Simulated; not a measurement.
# Collinear magnetic orders of EuGe3Ir, part 2 of 2

Does EuGe3Ir prefer parallel or opposed moments?

Plane-wave spin-polarised DFT; first run at PBE with U = 6 eV on Eu f; each input names its own settings.

So far. Step 2 (Run 1 (ferro +)): The run ends ferromagnetic, with moments up to 6.91 μB. Step 3 (Order 2, typed as antiferro q=(1/2,1/2,1/2) +−): The run ends antiferromagnetic, with moments up to 6.91 μB, 0.536 meV an atom below the first run in free energy.

### 4. Start 3: antiferro q=(0,0,1/2) +−

Level of this step: PBE with U = 6 eV on Eu f; plane-wave spin-polarised DFT, collinear, default PAW files, self-consistent single point.

A self-consistent run from these starting moments shows which magnetic state they lead to.

This order needs a doubled cell of 10 atoms.

This run holds the same structure in another cell (a 11.946 → 5.973 Å, b 10.135 → 5.973 Å, c 4.472 → 11.946 Å, α 90.0 → 136.0°, β 68.0 → 136.0°, γ 32.0 → 63.9°).

File input.yaml:

```yaml
crystal:
  lattice:
    - [-2.236154, 2.236154, 5.067373]
    - [2.236154, -2.236154, 5.067373]
    - [4.472308, 4.472308, -10.134746]
  atoms:
    - { symbol: Eu, position: [0.000351, 0.000351, 0.0], spin: 7.0 }
    - { symbol: Eu, position: [0.000351, 0.000351, 0.5], spin: -7.0 }
    - { symbol: Ge, position: [0.245076, 0.745076, 0.25] }
    - { symbol: Ge, position: [0.245076, 0.745076, 0.75] }
    - { symbol: Ge, position: [0.745076, 0.245076, 0.25] }
    - { symbol: Ge, position: [0.745076, 0.245076, 0.75] }
    - { symbol: Ge, position: [0.584381, 0.584381, 0.0] }
    - { symbol: Ge, position: [0.584381, 0.584381, 0.5] }
    - { symbol: Ir, position: [0.347716, 0.347716, 0.0] }
    - { symbol: Ir, position: [0.347716, 0.347716, 0.5] }
magnetization:
  spin_polarized: true
kpoints:
  mp_grid: { grid: [10, 10, 5] }
hamiltonian:
  xc: pbe
  hubbard: { sites: [{ species: Eu, l: f, u_eff: 6.0 }] }
scf:
  occupations: { method: fermi_dirac, width: 0.1 }
  lower_state_search: "off"
checkpoint:
  write: ground.run
  compress: false
  write_wavefunctions: false
  write_every: 100000
```

Command:

```console
$ dft run input.yaml --threads 4 --pin off --max-ram 8192MiB --backend cpu --events-out ev --progress --plain --runs-dir out
```

Numbers of over 12 decimals in the logs are rounded to 6 here.

The program printed:

```text
[...]
Crystal: 10 atoms, lattice volume = 202.711 Å³
Basis set: ecut = 420 eV, 3943 PW (Γ)
Bands: 100, of which v1, the nominal top of the filled ones, is band 76 counted from 1 (75 counted from 0)
Symmetry: 4 space group operations
[...]
k-points: 93 of 500 (time reversal used)
[...]
Starting moments: Σ|m| = 14 μB on 2 of 10 sites
[...]
Free energy (F): -67178.732813 eV
[...]
Internal energy: -67178.620589 eV  (E = F + TS)
E sigma→0 (E₀):  -67178.676701 eV
Entropy (-TS):   -0.112224 eV (-11.222 meV/atom)
Fermi energy:    13.252402 eV
[...]
Occupation matrices written to <dir>
[key lines of the parts left out:]
SCF converged after 14 iterations
Magnetization: 0.0000 μB (76.0000 up, 76.0000 down)
```

It took 71 s on 4 threads of Arm Neoverse V2, shared host; peak memory 2.8 GiB.

Site moment by atom:

| atom | site moment (μB) |
| --- | --- |
| Eu1 | 6.91 |
| Eu2 | -6.91 |
| Ge3 | 0.00 |
| Ge4 | 0.00 |
| Ge5 | 0.00 |
| Ge6 | 0.00 |
| Ge7 | 0.00 |
| Ge8 | 0.00 |
| Ir9 | -0.01 |
| Ir10 | 0.01 |

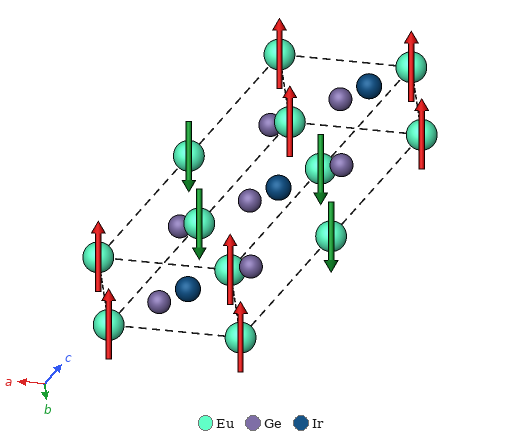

Site moment as arrows, the longest 6.91 μB. Up and down stand for the sign. Arrows give size and sign along the axis of quantisation, drawn up and down the page. The two directions have two colours. Some periodic images of atoms are drawn too.

The run ends antiferromagnetic, with moments up to 6.91 μB, 0.371 meV an atom below the first run in free energy.

### 5. Start 4: antiferro q=(0,1/2,0) +−

This order needs a doubled cell of 10 atoms.

This run holds the same structure in another cell (b 5.973 → 11.946 Å, c 11.946 → 5.973 Å).

input.yaml, the sections that differ from step 4:

```yaml
crystal:
  lattice:
    - [-2.236154, 2.236154, 5.067373]
    - [4.472308, -4.472308, 10.134746]
    - [2.236154, 2.236154, -5.067373]
  atoms:
    - { symbol: Eu, position: [0.000351, 0.0001755, 0.0], spin: 7.0 }
    - { symbol: Eu, position: [0.000351, 0.5001755, 0.0], spin: -7.0 }
    - { symbol: Ge, position: [0.245076, 0.372538, 0.5] }
    - { symbol: Ge, position: [0.245076, 0.872538, 0.5] }
    - { symbol: Ge, position: [0.745076, 0.122538, 0.5] }
    - { symbol: Ge, position: [0.745076, 0.622538, 0.5] }
    - { symbol: Ge, position: [0.584381, 0.2921905, 0.0] }
    - { symbol: Ge, position: [0.584381, 0.7921905, 0.0] }
    - { symbol: Ir, position: [0.347716, 0.173858, 0.0] }
    - { symbol: Ir, position: [0.347716, 0.673858, 0.0] }
kpoints:
  mp_grid: { grid: [10, 5, 10] }
# magnetization, hamiltonian, scf, checkpoint: as in step 4
```

The program printed:

```text
[...]
Crystal: 10 atoms, lattice volume = 202.711 Å³
Basis set: ecut = 420 eV, 3953 PW (Γ)
Bands: 100, of which v1, the nominal top of the filled ones, is band 76 counted from 1 (75 counted from 0)
Symmetry: 2 space group operations
[...]
k-points: 141 of 500 (time reversal used)
[...]
Starting moments: Σ|m| = 14 μB on 2 of 10 sites
[...]
Free energy (F): -67178.734858 eV
[...]
Internal energy: -67178.622734 eV  (E = F + TS)
E sigma→0 (E₀):  -67178.678796 eV
Entropy (-TS):   -0.112124 eV (-11.212 meV/atom)
Fermi energy:    13.252369 eV
[...]
Occupation matrices written to <dir>
[key lines of the parts left out:]
SCF converged after 14 iterations
Magnetization: 0.0000 μB (76.0000 up, 76.0000 down)
```

Elapsed: 1.8 min, on 4 threads; peak memory 3.9 GiB.

The run ends antiferromagnetic, with moments up to 6.91 μB, 0.576 meV an atom below the first run in free energy.

### 6. Ranking

Lowest of the starts tried; no proof of the ground state. Ranking, by row:

| typed order | final state | order kept | energy over the lowest (meV an atom) | energy (meV a magnetic atom) | largest moment (μB) | net moment (μB a cell) | atoms |
| --- | --- | --- | --- | --- | --- | --- | --- |
| antiferro q=(0,1/2,0) +- | antiferromagnetic | yes | 0 | 0 | 6.912 | 0 | 10 |
| antiferro q=(1/2,1/2,1/2) +- | antiferromagnetic | yes | 0.04 | 0.2 | 6.911 | 0 | 10 |
| antiferro q=(0,0,1/2) +- | antiferromagnetic | yes | 0.204 | 1.022 | 6.912 | 0 | 10 |
| ferro + | ferromagnetic | yes | 0.576 | 2.878 | 6.906 | 6.984 | 5 |

### 7. Outcome

- lowest state found: antiferromagnetic (typed antiferro q=(0,1/2,0) +−)
- largest site moment in that state: 6.91 μB
- net moment a cell in that state: 0 μB
- next state: antiferromagnetic, 0.200 meV a magnetic atom higher

In words: Of the runs that finished, the antiferromagnetic state from the start «antiferro q=(0,1/2,0) +−» lies lowest, with moments up to 6.91 μB, 0.20 meV a magnetic atom below the next, another antiferromagnetic state. The two lowest states lie so close that the mesh, the functional or spin–orbit coupling could swap them. The moments on Eu change by no more than 1 % between the orders, so they keep their size. These are free energies at a smearing of 0.1 eV; extrapolated to zero width the step to the next state is 0.139 meV a magnetic atom.

**Limits.** Only free energies at a smearing of 0.1 eV are compared; with states at the Fermi level the differences shift at zero width. Only 4 distinct end states were reached, which is no proof of the ground state: further patterns and wavevectors are not in the ranking. The cell is a computed entry of a database, at its computed volume; whether it is the phase that this substance takes at low temperature was not checked, so the results belong to this structure alone. The program's own search for lower states was off in the run that this rests on. The 4f shell is half filled, so it carries no orbital moment to first order.

[Logs and program files are shortened in this print: banners, set-up blocks, solver, clock and traceback lines can be left out without a mark of their own.]

[Logs are printed without paths, hosts, clocks, repeated set-up lines and the standing remarks that a program may print on its own settings, such as how far it seeks lower states.]

[Hosts, paths, dates, database ids (printed as entryN), source tags and the programs' standing remarks are cut or masked in the printed files.]

[Where a cell is said to come from a database of computed structures, the database is the Materials Project.]
